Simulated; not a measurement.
# AlGaAs2: a jump into a vacancy on the Ga sites, part 3 of 4

This session takes AlGaAs2 and sets out to estimate the barrier for vacancy migration on the Ga sites.

DFT PBE, scalar-relativistic, plane waves, PAW. Earlier steps stand in the parts before.

### Step 5. Relaxing the state after the jump

input.yaml: that of step 4 with these lines changed.

```diff
@@ -10,3 +10,3 @@
     - { symbol: Al, position: [0.4997345872, 0.4997345872, 0.9997345872] }
-    - { symbol: Ga, position: [-0.2498338343, 0.5001661657, 0.2501661657] }
+    - { symbol: Ga, position: [-0.4998338343, 0.5001661657, 0.5001661657] }
     - { symbol: Ga, position: [0.5001661657, 0.0001661657, 0.0001661657] }
@@ -41,3 +41,2 @@
   f_tol: 0.02
-  max_steps: 60
-  escape_saddle: false
+  max_steps: 50
```

Run with:

```console
dft run input.yaml --threads 4 --pin off --max-ram 9216MiB --backend cpu --events-out ev --progress --plain --runs-dir out
```

Log:

```text
Warning: output.stress: scf.convergence.dr2_threshold = 1e-7 eV (the SCF's general default) is looser than the 1.5e-9 eV advised for a printed stress (1e-10 eV for each atom of the cell: 15). What an SCF threshold leaves in a stress goes as its square root, and in the free energy as the threshold itself, and one threshold admits the most on a small cell: of the crystals measured, under no hybrid functional and no lock of the moments, on runs that ended without the residual-converged pass, on stresses that held no estimate of that error, the worst erred by over 100 MPa in a component at 1e-7 eV an atom and by under 5 at 1e-10. Every solve of this run answers to scf.convergence.dr2_threshold, and the tensor of one is reported: a single SCF on the reported geometry and on this run's grids (its basis.xc_grid and basis.ecutrho_ratio typed), with scf.convergence.dr2_threshold at 1.5e-9 eV or tighter, prints it and tightens no other solve. Else set scf.convergence.dr2_threshold to 1.5e-9 eV or tighter. The threshold is an SCF's pass mark: one that does not reach it within its budget of iterations ends unconverged, or closes short of it on a stop that the run arms, and scf.convergence.dr2_threshold's page says what that costs each kind of run
Warning: RAYON_NUM_THREADS=4 ignored (pool sized by the plan → 4); use --threads N
[... 10 set-up lines as earlier in the session ...]
Crystal: 15 atoms, lattice volume = 377.706 Å³
Basis set: ecut = 420 eV, 7391 PW (Γ), exchange–correlation on 120×120×120 points (8 copies of the dense FFT grid, shifted against one another)
Bands: 105, of which v1, the nominal top of the filled ones, is band 87 counted from 1 (86 counted from 0)
[... 2 set-up lines as earlier in the session ...]
k-points: 6 of 27 (time reversal used)
[... 10 set-up lines as earlier in the session ...]
SCF iter   1: F=—  HF=-52337.253491 eV  |F-HF|=—  |Δ(HF+E_count)|=         —  Δρ=5.32e-2  dr2=1.40e1  ethr=1.77e-3  ⟨swp⟩=6.3  Hψ=2501  notcnv=0  defer=9
preconditioner: auto → Resta (q_TF=auto, 2.398 Å⁻¹)  ε∞=4.3  [insulator: Δε(μ)=0.149 eV  Ē_g=10.224 eV  σ=0.050 eV  W_gap=0.96  n_scr=88 (ndim 8)  ℏωp=18.5 eV  f_vac=0.039  D(μ)=0.36/eV (n_scr^D=0)  ε∞_Penn≈4.3]
SCF iter   2: F=—  HF=-52332.792217 eV  |F-HF|=—  |Δ(HF+E_count)|=    4.46e0  Δρ=2.03e-2  dr2=2.33e0  ethr=1.77e-3  ⟨swp⟩=3.0  Hψ=1320  notcnv=0  defer=72
preconditioner: auto → LDOS  [insulator: Δε(μ)=0.100 eV  Ē_g=11.140 eV  σ=0.050 eV  W_gap=0.53  n_scr=88 (ndim 8)  ℏωp=18.5 eV  f_vac=0.037  D(μ)=2.14/eV (n_scr^D=8)  ε∞_Penn≈3.8  β→1.0]
SCF iter   3: F=—  HF=-52331.985511 eV  |F-HF|=—  |Δ(HF+E_count)|=   8.07e-1  Δρ=1.31e-2  dr2=5.52e-1  ethr=1.34e-3  ⟨swp⟩=3.3  Hψ=1114  notcnv=0  defer=71
SCF iter   4: F=—  HF=-52331.468596 eV  |F-HF|=—  |Δ(HF+E_count)|=   5.17e-1  Δρ=2.34e-3  dr2=2.71e-2  ethr=3.17e-4  ⟨swp⟩=3.5  Hψ=1090  notcnv=0  defer=67
SCF iter   5: F=—  HF=-52331.464822 eV  |F-HF|=—  |Δ(HF+E_count)|=   3.77e-3  Δρ=8.52e-4  dr2=5.37e-3  ethr=1.56e-5  ⟨swp⟩=2.2  Hψ=1127  notcnv=0  defer=67
SCF iter   6: F=—  HF=-52331.465682 eV  |F-HF|=—  |Δ(HF+E_count)|=   8.60e-4  Δρ=5.17e-4  dr2=2.56e-3  ethr=3.09e-6  ⟨swp⟩=2.2  Hψ=906  notcnv=0  defer=67
SCF iter   7: F=—  HF=-52331.465248 eV  |F-HF|=—  |Δ(HF+E_count)|=   4.35e-4  Δρ=1.57e-4  dr2=7.11e-5  ethr=1.47e-6  ⟨swp⟩=3.0  Hψ=1121  notcnv=0  defer=67
SCF iter   8: F=-52331.465281 eV  HF=-52331.465277 eV  |F-HF|=3.32e-6  |Δ(HF+E_count)|=   2.99e-5  Δρ=4.75e-5  dr2=9.87e-6  ethr=5.75e-9  ⟨swp⟩=18.3  Hψ=6548  notcnv=0
SCF 1 converged in 8 iterations: F = -52331.465281 eV  dr2 = 9.87e-6
relax step   1: F+E_penalty+E_count = -52331.46528077 eV  Δ(F+E_penalty+E_count) = +0.000e0 eV  max|allowed force component| = 1.177e0 eV/Å  Δτ_max = 0.0000 Å  (8 SCF iters, dr2 threshold 1.00e-5 eV, accepted)
Initial density: handed on by an earlier stage of this run
Initial wavefunctions: those handed on with the density
iter 1 solved again at ethr=8.68e-4 eV; its pass at ethr=3.10e-3 eV (dr2=1.51e0 eV) is discarded
SCF iter   1: F=—  HF=-52333.239299 eV  |F-HF|=—  |Δ(HF+E_count)|=         —  Δρ=1.65e-2  dr2=1.54e0  ethr=8.68e-4  ⟨swp⟩=1.0  Hψ=2098  notcnv=0  defer=59
preconditioner: auto → LDOS  [metal: Δε(μ)=0.017 eV  Ē_g=11.408 eV  σ=0.050 eV  W_gap=0.19  n_scr=88 (ndim 8)  ℏωp=18.5 eV  f_vac=0.016  D(μ)=4.03/eV (n_scr^D=14)  β→1.0]
SCF iter   2: F=—  HF=-52332.868280 eV  |F-HF|=—  |Δ(HF+E_count)|=   3.71e-1  Δρ=8.55e-3  dr2=5.65e-1  ethr=8.68e-4  ⟨swp⟩=3.2  Hψ=1038  notcnv=0  defer=59
preconditioner: auto → Resta (q_TF=auto, 2.398 Å⁻¹)  ε∞=3.6  [insulator: Δε(μ)=0.316 eV  Ē_g=11.423 eV  σ=0.050 eV  W_gap=1.00  n_scr=88 (ndim 8)  ℏωp=18.5 eV  f_vac=0.018  D(μ)=0.00/eV (n_scr^D=0)  ε∞_Penn≈3.6  β→0.5]
SCF iter   3: F=—  HF=-52332.712541 eV  |F-HF|=—  |Δ(HF+E_count)|=   1.56e-1  Δρ=1.49e-3  dr2=1.76e-2  ethr=3.25e-4  ⟨swp⟩=3.0  Hψ=1131  notcnv=0  defer=69
SCF iter   4: F=—  HF=-52332.711056 eV  |F-HF|=—  |Δ(HF+E_count)|=   1.49e-3  Δρ=6.72e-4  dr2=2.91e-3  ethr=1.01e-5  ⟨swp⟩=2.0  Hψ=963  notcnv=0  defer=69
SCF iter   5: F=—  HF=-52332.710529 eV  |F-HF|=—  |Δ(HF+E_count)|=   5.27e-4  Δρ=2.90e-4  dr2=4.72e-4  ethr=1.67e-6  ⟨swp⟩=2.0  Hψ=1053  notcnv=0  defer=69
SCF iter   6: F=—  HF=-52332.710512 eV  |F-HF|=—  |Δ(HF+E_count)|=   1.66e-5  Δρ=1.10e-4  dr2=5.50e-5  ethr=4.97e-8  ⟨swp⟩=15.2  Hψ=5693  notcnv=0
SCF iter   7: F=-52332.710516 eV  HF=-52332.710514 eV  |F-HF|=2.78e-6  |Δ(HF+E_count)|=   1.17e-6  Δρ=4.64e-5  dr2=9.58e-6  ethr=3.16e-8  ⟨swp⟩=11.7  Hψ=5527  notcnv=0
SCF 2 converged in 7 iterations: F = -52332.710516 eV  dr2 = 9.58e-6
relax step   2: F+E_penalty+E_count = -52332.71051632 eV  Δ(F+E_penalty+E_count) = -1.245e0 eV  max|allowed force component| = 3.695e-1 eV/Å  Δτ_max = 0.1935 Å  (7 SCF iters, dr2 threshold 8.66e-5 eV, accepted)
SCF iter   1: F=—  HF=-52332.898417 eV  |F-HF|=—  |Δ(HF+E_count)|=         —  Δρ=6.55e-3  dr2=2.89e-1  ethr=1.57e-3  ⟨swp⟩=4.2  Hψ=1188  notcnv=0  defer=68
preconditioner: auto → Resta (q_TF=auto, 2.398 Å⁻¹)  ε∞=3.6  [insulator: Δε(μ)=0.353 eV  Ē_g=11.395 eV  σ=0.050 eV  W_gap=1.00  n_scr=88 (ndim 8)  ℏωp=18.5 eV  f_vac=0.017  D(μ)=0.00/eV (n_scr^D=0)  ε∞_Penn≈3.6]
SCF iter   2: F=—  HF=-52332.813648 eV  |F-HF|=—  |Δ(HF+E_count)|=   8.48e-2  Δρ=2.96e-3  dr2=5.64e-2  ethr=1.66e-4  ⟨swp⟩=2.2  Hψ=818  notcnv=0  defer=64
SCF iter   3: F=—  HF=-52332.794458 eV  |F-HF|=—  |Δ(HF+E_count)|=   1.92e-2  Δρ=6.12e-4  dr2=2.86e-3  ethr=3.24e-5  ⟨swp⟩=2.0  Hψ=1012  notcnv=0  defer=64
SCF iter   4: F=—  HF=-52332.794290 eV  |F-HF|=—  |Δ(HF+E_count)|=   1.68e-4  Δρ=2.77e-4  dr2=4.28e-4  ethr=1.65e-6  ⟨swp⟩=2.0  Hψ=1144  notcnv=0  defer=64
SCF iter   5: F=—  HF=-52332.794131 eV  |F-HF|=—  |Δ(HF+E_count)|=   1.59e-4  Δρ=9.64e-5  dr2=5.46e-5  ethr=2.46e-7  ⟨swp⟩=2.0  Hψ=1088  notcnv=0  defer=64
SCF iter   6: F=-52332.794138 eV  HF=-52332.794143 eV  |F-HF|=5.02e-6  |Δ(HF+E_count)|=   1.22e-5  Δρ=4.19e-5  dr2=7.39e-6  ethr=4.90e-9  ⟨swp⟩=16.0  Hψ=6080  notcnv=0
SCF 3 converged in 6 iterations: F = -52332.794138 eV  dr2 = 7.39e-6
relax step   3: F+E_penalty+E_count = -52332.79413826 eV  Δ(F+E_penalty+E_count) = -8.362e-2 eV  max|allowed force component| = 1.568e-1 eV/Å  Δτ_max = 0.0707 Å  (6 SCF iters, dr2 threshold 8.53e-6 eV, accepted)
[... 8 lines left out ...]
relax step   4: F+E_penalty+E_count = -52332.80440797 eV  Δ(F+E_penalty+E_count) = -1.027e-2 eV  max|allowed force component| = 1.765e-2 eV/Å  Δτ_max = 0.0208 Å  (6 SCF iters, dr2 threshold 2.42e-6 eV, accepted)
iter 1 solved again at ethr=3.94e-10 eV; its pass at ethr=3.10e-3 eV (dr2=6.85e-7 eV) is discarded
SCF iter   1: F=—  HF=-52332.804401 eV  |F-HF|=—  |Δ(HF+E_count)|=         —  Δρ=1.08e-5  dr2=6.85e-7  ethr=3.94e-10  ⟨swp⟩=1.0  Hψ=1500  notcnv=0
preconditioner: auto → Resta (q_TF=auto, 2.398 Å⁻¹)  ε∞=3.6  [insulator: Δε(μ)=0.448 eV  Ē_g=11.430 eV  σ=0.050 eV  W_gap=1.00  n_scr=88 (ndim 8)  ℏωp=18.5 eV  f_vac=0.017  D(μ)=0.00/eV (n_scr^D=0)  ε∞_Penn≈3.6]
SCF iter   2: F=—  HF=-52332.804408 eV  |F-HF|=—  |Δ(HF+E_count)|=   7.05e-6  Δρ=6.36e-6  dr2=2.73e-7  ethr=3.94e-10  ⟨swp⟩=2.0  Hψ=1088  notcnv=0
SCF iter   3: F=—  HF=-52332.804408 eV  |F-HF|=—  |Δ(HF+E_count)|=   9.07e-8  Δρ=4.14e-6  dr2=1.26e-7  ethr=1.57e-10  ⟨swp⟩=2.0  Hψ=811  notcnv=0
SCF iter   4: F=-52332.804409 eV  HF=-52332.804409 eV  |F-HF|=1.41e-8  |Δ(HF+E_count)|=   9.54e-8  Δρ=1.13e-6  dr2=6.65e-9  ethr=5.75e-11  ⟨swp⟩=8.3  Hψ=3455  notcnv=0
SCF 5 converged in 4 iterations: F = -52332.804409 eV  dr2 = 6.65e-9
relax step   5: F+E_penalty+E_count = -52332.80440853 eV  Δ(F+E_penalty+E_count) = -5.532e-7 eV  max|allowed force component| = 1.772e-2 eV/Å  Δτ_max = 0.0000 Å  (4 SCF iters, accepted)
SCF converged after 4 iterations
Free energy (F): -52332.804409 eV
Harris-Foulkes:  -52332.804409 eV  (|F-HF|=1.41e-8)
Internal energy: -52332.804409 eV  (E = F + TS)
E sigma→0 (E₀):  -52332.804409 eV
Fermi energy:    6.773549 eV
--- Per-component energies (eV) ---
  E_band       = -2429.995439
  E_kinetic    = 1283.779864
  E_local      = -23773.756906  (includes V_loc(G=0)·N_el)
  E_nonlocal   = -4049.524520
  E_hartree    = 12223.124155
  E_xc         = -1020.782080
  E_vxc        = -950.423426  (∫ρ·V_xc dr)
  E_paw        = -22514.753748  (= ΣΔE_a)
  E_vpaw       = 613.680706  (= ΣTr[D̂ρ^β])
  E_aug_tail   = -0.000267  (compensation charges beyond the density's cutoff)
  E_ewald      = -14480.890906
  E_smearing   = -0.000000  (= −TS)
  E_closure    = -0.000000  (closes the sum)
  E_deformation_potential = -36.555927  (in the stress; not in F)
  Σ components = -52332.804409   (vs F -52332.804409, Δ=0.00e0)
--- Forces (eV/Å), atoms counted from 1 ---
  atom   1  Al    -0.00000000     0.00163726    -0.00714272
  atom   2  Al    -0.00000000    -0.00000000    -0.00308607
  atom   3  Al    -0.00141791    -0.00081863    -0.00714272
  atom   4  Al     0.00141791    -0.00081863    -0.00714272
  atom   5  Ga     0.00000000     0.00989023    -0.01771972
  atom   6  Ga    -0.00856519    -0.00494511    -0.01771972
  atom   7  Ga     0.00856519    -0.00494511    -0.01771972
  atom   8  As     0.00000000    -0.01298329     0.01273410
  atom   9  As     0.00000000     0.00000000     0.00420569
  atom  10  As     0.01124386     0.00649165     0.01273410
  atom  11  As    -0.01124386     0.00649165     0.01273410
  atom  12  As     0.00000000    -0.00348189     0.00699631
  atom  13  As     0.00000000    -0.00000000     0.01427923
  atom  14  As     0.00301541     0.00174095     0.00699631
  atom  15  As    -0.00301541     0.00174095     0.00699631
  max |Σ_I F_I| component: 2.79e-6 eV/Å
--- Stress (GPa, compression-positive) ---
       -3.992422      -0.000000       0.000000
       -0.000000      -3.992422       0.000000
        0.000000       0.000000      -3.766033
  P = ⅓ Tr σ = -3.9170 GPa (-39.170 kbar)
--- Band table (eV; the first three rows and the last of 6) ---
  k-point 0: bands = ["-28.7751", "-28.7751", "-28.7631", "-28.7603", "-28.7603", "-28.7051", "-28.7044", "-28.7044", "-28.7011", "-28.7007", "-28.7007", "-28.6957", "-28.6957", "-28.6955", "-28.6875", "-28.6872", "-28.6872", "-28.6869", "-28.6869", "-28.6860", "-28.2975", "-28.2975", "-28.2962", "-28.2931", "-28.2926", "-28.2926", "-28.2538", "-28.2538", "-28.2530", "-28.2457", "-28.2445", "-28.2445", "-28.2330", "-28.2324", "-28.2324", "-28.0697", "-28.0697", "-28.0352", "-28.0352", "-28.0216", "-8.5291", "-8.5068", "-8.4927", "-8.4927", "-8.4749", "-8.4749", "-8.4541", "-8.4541", "-8.4328", "-8.4266", "-8.4266", "-8.4245", "-8.4173", "-8.4173", "-8.4075", "-5.6943", "-4.3385", "-4.3385", "-4.3111", "-3.9867", "-3.5824", "-3.5824", "-3.5797", "-0.0824", "-0.0824", "0.2580", "0.5129", "0.6361", "0.6361", "2.2569", "3.8757", "3.9092", "3.9092", "4.1804", "4.1804", "4.1910", "5.2482", "5.3052", "5.3052", "5.4355", "5.4355", "5.6677", "5.6677", "5.7602", "6.5182", "6.5182", "6.5497", "6.9974", "7.1158", "7.1158", "7.5221", "7.7340", "7.7340", "7.9024", "8.1477", "8.3000", "8.3000", "9.9587", "10.1627", "10.1627", "10.1855", "10.5619", "10.5619", "10.6620", "10.6620"]
  k-point 1: bands = ["-28.7751", "-28.7751", "-28.7631", "-28.7603", "-28.7603", "-28.7050", "-28.7046", "-28.7044", "-28.7010", "-28.7008", "-28.7007", "-28.6957", "-28.6957", "-28.6955", "-28.6874", "-28.6872", "-28.6870", "-28.6870", "-28.6868", "-28.6862", "-28.2975", "-28.2973", "-28.2964", "-28.2930", "-28.2927", "-28.2926", "-28.2538", "-28.2538", "-28.2530", "-28.2456", "-28.2446", "-28.2445", "-28.2329", "-28.2324", "-28.2324", "-28.0697", "-28.0697", "-28.0352", "-28.0352", "-28.0216", "-8.5213", "-8.5053", "-8.4934", "-8.4914", "-8.4819", "-8.4752", "-8.4552", "-8.4523", "-8.4303", "-8.4272", "-8.4256", "-8.4251", "-8.4200", "-8.4171", "-8.4110", "-5.4424", "-4.7216", "-4.2663", "-4.2355", "-4.0060", "-3.7430", "-3.7376", "-3.6933", "0.1975", "0.3930", "0.5332", "0.8537", "0.9768", "1.4404", "2.5270", "3.2974", "3.3266", "3.4913", "3.9113", "3.9333", "3.9802", "4.1741", "4.3627", "4.3646", "4.8530", "4.9881", "5.1248", "5.2128", "5.6357", "5.6840", "6.3421", "6.3870", "7.6401", "7.8341", "7.9906", "8.0804", "8.5735", "8.7484", "8.9964", "9.3340", "9.4090", "9.5674", "10.3025", "10.5007", "10.5061", "10.5869", "10.6321", "10.8638", "11.0247", "11.0999"]
  k-point 2: bands = ["-28.7751", "-28.7751", "-28.7631", "-28.7603", "-28.7603", "-28.7050", "-28.7046", "-28.7044", "-28.7010", "-28.7008", "-28.7008", "-28.6957", "-28.6957", "-28.6955", "-28.6874", "-28.6872", "-28.6870", "-28.6870", "-28.6868", "-28.6862", "-28.2975", "-28.2973", "-28.2964", "-28.2930", "-28.2927", "-28.2926", "-28.2538", "-28.2538", "-28.2530", "-28.2456", "-28.2446", "-28.2445", "-28.2329", "-28.2324", "-28.2324", "-28.0697", "-28.0697", "-28.0352", "-28.0352", "-28.0216", "-8.5213", "-8.5053", "-8.4939", "-8.4913", "-8.4817", "-8.4754", "-8.4548", "-8.4525", "-8.4303", "-8.4272", "-8.4256", "-8.4251", "-8.4201", "-8.4171", "-8.4110", "-5.3488", "-4.5532", "-4.3950", "-4.3777", "-4.1694", "-3.9885", "-3.5655", "-3.5602", "0.2213", "0.5227", "0.8505", "1.0561", "1.1162", "1.5027", "2.6896", "3.1383", "3.3874", "3.4168", "3.4404", "3.7980", "3.8730", "3.8752", "3.9975", "4.4468", "4.4821", "4.9673", "5.1855", "5.2551", "5.3196", "5.4227", "6.0849", "6.0865", "7.8409", "8.5772", "8.6284", "8.6924", "8.9565", "9.1674", "9.3330", "9.3793", "9.5014", "9.7797", "9.8090", "10.4528", "10.7842", "10.8193", "11.1362", "11.1948", "11.2416", "11.2815"]
  k-point 5: bands = ["-28.7751", "-28.7751", "-28.7631", "-28.7603", "-28.7603", "-28.7050", "-28.7046", "-28.7044", "-28.7010", "-28.7008", "-28.7008", "-28.6957", "-28.6957", "-28.6955", "-28.6874", "-28.6872", "-28.6870", "-28.6870", "-28.6868", "-28.6862", "-28.2975", "-28.2973", "-28.2964", "-28.2930", "-28.2927", "-28.2926", "-28.2538", "-28.2538", "-28.2530", "-28.2456", "-28.2446", "-28.2445", "-28.2329", "-28.2324", "-28.2324", "-28.0697", "-28.0697", "-28.0352", "-28.0352", "-28.0216", "-8.5212", "-8.5055", "-8.4940", "-8.4916", "-8.4816", "-8.4752", "-8.4549", "-8.4523", "-8.4303", "-8.4272", "-8.4256", "-8.4252", "-8.4201", "-8.4171", "-8.4110", "-5.0699", "-4.8231", "-4.7005", "-4.3066", "-4.0043", "-3.8185", "-3.7131", "-3.6396", "0.3529", "0.4740", "1.1049", "1.2960", "1.4064", "1.9961", "2.5578", "2.6836", "2.9120", "3.2013", "3.4237", "3.4673", "4.0028", "4.1566", "4.1895", "4.4776", "4.5198", "4.5842", "4.6049", "4.9738", "4.9952", "5.2930", "5.5911", "6.2500", "8.4071", "8.6853", "8.9805", "9.0845", "9.2948", "9.7363", "9.7607", "9.9170", "10.1068", "10.2321", "10.2796", "10.4169", "10.5193", "10.9287", "10.9307", "11.0120", "11.1588", "11.4865"]
--- Relaxed structure (5 steps of the walk, 5 accepted, 0 SCFs on fresh bases) ---
  F+E_penalty+E_count = -52332.80440853 eV   max|allowed force component| = 1.772e-2 eV/Å
  atoms:
    - { symbol: Al, position: [1.0138814307825101, 0.9871023308446818, 1.0138814307825101] }
    - { symbol: Al, position: [0.49988161263622366, 0.9998816126362235, 0.49988161263622366] }
    - { symbol: Al, position: [1.0138814307825101, 0.5138814307825101, 0.4871023308446819] }
    - { symbol: Al, position: [0.4871023308446819, 0.5138814307825099, 1.0138814307825101] }
    - { symbol: Ga, position: [-0.5156392915305932, 0.5138395975935728, 0.484360708469407] }
    - { symbol: Ga, position: [0.48436070846940693, -0.015639291530593236, 0.013839597593572672] }
    - { symbol: Ga, position: [0.0138395975935727, -0.01563929153059318, 0.484360708469407] }
    - { symbol: As, position: [0.11210886076497434, 0.16128549966819417, 0.11210886076497434] }
    - { symbol: As, position: [0.6254828084119417, 0.12548280841194165, 0.6254828084119417] }
    - { symbol: As, position: [0.11210886076497434, 0.6121088607649744, 0.6612854996681943] }
    - { symbol: As, position: [0.6612854996681943, 0.6121088607649744, 0.11210886076497434] }
    - { symbol: As, position: [0.6265864690250017, 0.6217375348238747, 0.6265864690250017] }
    - { symbol: As, position: [0.11663351223772445, 0.6166335122377244, 0.11663351223772445] }
    - { symbol: As, position: [0.6265864690250019, 0.1265864690250018, 0.1217375348238747] }
    - { symbol: As, position: [0.12173753482387464, 0.12658646902500176, 0.6265864690250018] }
```

Run time: 40 s. Hardware: 4 threads of Arm Neoverse V2, shared host; peak memory 1.2 GiB.

Step by step:

```csv
step,E - E(step 1) (eV/cell),largest force component (eV/Å)
1,0.0000,1.1768
2,-1.2452,0.3695
3,-1.3289,0.1568
4,-1.3391,0.0176
5,-1.3391,0.0177
```

Step 1 is the start.

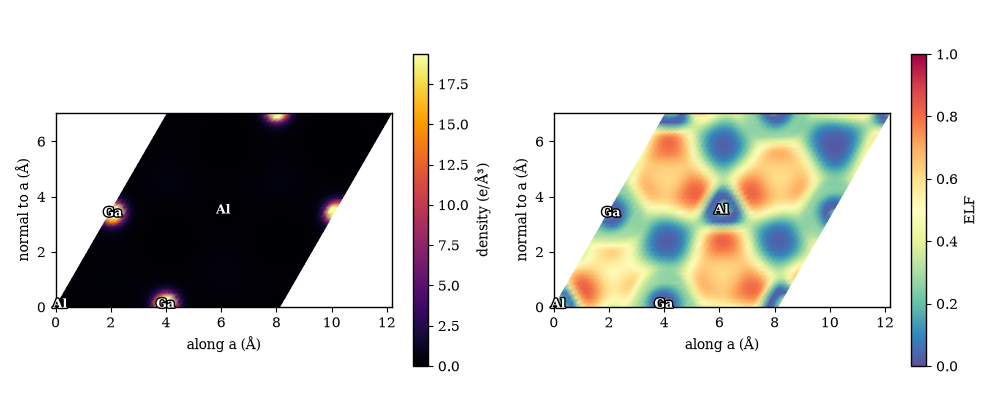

Density (left) and ELF (right) in a lattice plane of the grid's cell (edges 8.11 and 8.11 Å, at 0.984 of the third edge), which holds Al and Ga. Only atoms in the plane are labelled; the density scale stops at 19.36 e/Å³. Both are smooth fields of the valence electrons: close to the nuclei they are not physical.

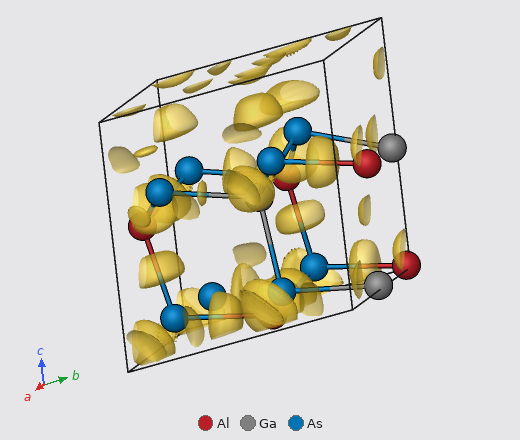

Surface of ELF = 0.76, drawn in one cell.

Maxima of ELF outside the ion cores: 0.91 on the Al–As line, 1.1 Å from Al; 0.82 beside As, off the lines to its neighbours, 1.1 Å from As; 0.78 on the As–Ga line, 1.1 Å from As.

(Continued in part 4 of 4.)
